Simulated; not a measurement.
Single-point calculation, with input and output: C3H4Si

C3H4Si, computed with RKS wB97M-V/def2-TZVPP.

The geometry comes from this level: PBE0-D4/def2-TZVP.

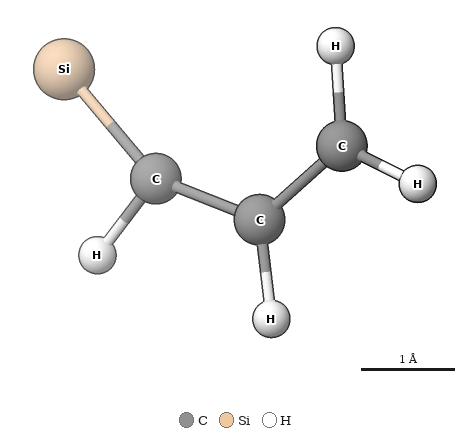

Fig. 1: The input geometry (ball-and-stick view, seen at a tilt). Bond lengths as drawn: C–C 1.34 to 1.44 Å, C–H 1.08 to 1.12 Å and C–Si 1.70 Å.

Input
```yaml
crystal:
  periodic: [false, false, false]
  atoms:
    - {symbol: C, position_ang: [0.127961, 1.330909, -0.068483]}
    - {symbol: C, position_ang: [0.485893, 0.045134, -0.153390]}
    - {symbol: C, position_ang: [-0.366714, -1.074504, 0.137901]}
    - {symbol: Si, position_ang: [-1.831733, -1.793214, 0.612796]}
    - {symbol: H, position_ang: [0.829213, 2.121160, -0.305211]}
    - {symbol: H, position_ang: [-0.869661, 1.626490, 0.238158]}
    - {symbol: H, position_ang: [1.502551, -0.179284, -0.467527]}
    - {symbol: H, position_ang: [0.122487, -2.076691, 0.005754]}
basis:
  gaussian: {orbitals: def2-TZVPP}
hamiltonian: {xc: {name: wB97M-V}}
```

Launched with:
```bash
dft run in.yaml --threads 2 --pin off --events-out ev --progress --plain --max-ram 4352MiB
```

Output
```
Functional definition: wB97M-V
  name "wB97M-V"
  cite "Mardirossian & Head-Gordon, J. Chem. Phys. 144, 214110 (2016) doi:10.1063/1.4952647"
  cite "Becke, J. Chem. Phys. 107, 8554 (1997) doi:10.1063/1.475007"
  cite "Vydrov & Van Voorhis, J. Chem. Phys. 133, 244103 (2010) doi:10.1063/1.3521275"
  # Of w^i u^j: cxij and so on, Table III.
  parameter omega = 0.3/bohr
  parameter cx = 0.15
  parameter cx01 = 1.007
  parameter cx10 = 0.259
  parameter css00 = 0.443
  parameter css04 = -1.437
  parameter css10 = -4.535
  parameter css20 = -3.390
  parameter css43 = 4.278
  parameter cos00 = 1.000
  parameter cos10 = 1.358
  parameter cos20 = 2.924
  parameter cos21 = -8.812
  parameter cos60 = -1.390
  parameter cos61 = 9.142
  parameter b = 6.0
  parameter c = 0.01
  gx(w, u) = 1 - cx + cx01*u + cx10*w
  gss(w, u) = css00 + css04*u^4 + css10*w + css20*w^2 + css43*w^4*u^3
  gos(w, u) = cos00 + cos10*w + (cos20 + cos21*u)*w^2 + (cos60 + cos61*u)*w^6
  exchange = spin_sum(e_x_unif_sr(omega)*gx(b97_w, b97_u_x)) + cx*exact_x_sr(omega) + exact_x_lr(omega)
  correlation = spin_sum(e_c_pw_mod_same_spin*gss(b97_w, b97_u_same))
      + integral(e_c_pw_mod_opposite_spin*gos(b97_w_opposite, b97_u_opposite)) + vv10(b, c)
1067 factors; their error is unknown
253 factors; integrals over basis functions are off by at most 3.1e-5 eV
mean field evaluation 1: about -11041.7749 eV, gradient 5.6e1 eV
mean field evaluation 2: about -11038.8033 eV, gradient 6.4e1 eV
mean field evaluation 4: about -11050.1140 eV, gradient 3.8e0 eV
mean field evaluation 8: about -11050.1632 eV, gradient 1.2e-1 eV
mean field evaluation 16: about -11050.1569 eV, gradient 1.8e-4 eV
mean field -11050.15687645 eV, -406.0857751443 hartree, gradient 5.1e-5 eV, S^2 0.000000; 0 other end points of the search recorded, 0 dependent functions left out
reference -11050.15692052 eV, -406.0857767636 hartree; 18, 18 occupied and 173, 173 virtual orbitals, 1067 factors
Total energy: -11050.15692052 eV, -406.0857767636 hartree
```

Key numbers

```csv
quantity,value
outcome,converged
total energy,−11050.1569 eV
SCF solution under orbital rotations,stable
hardware,"2 threads of AMD EPYC, 23 GiB of memory available, shared host"
wall time,6 s (CPU time 11 s)
peak memory,0.4 GiB
```
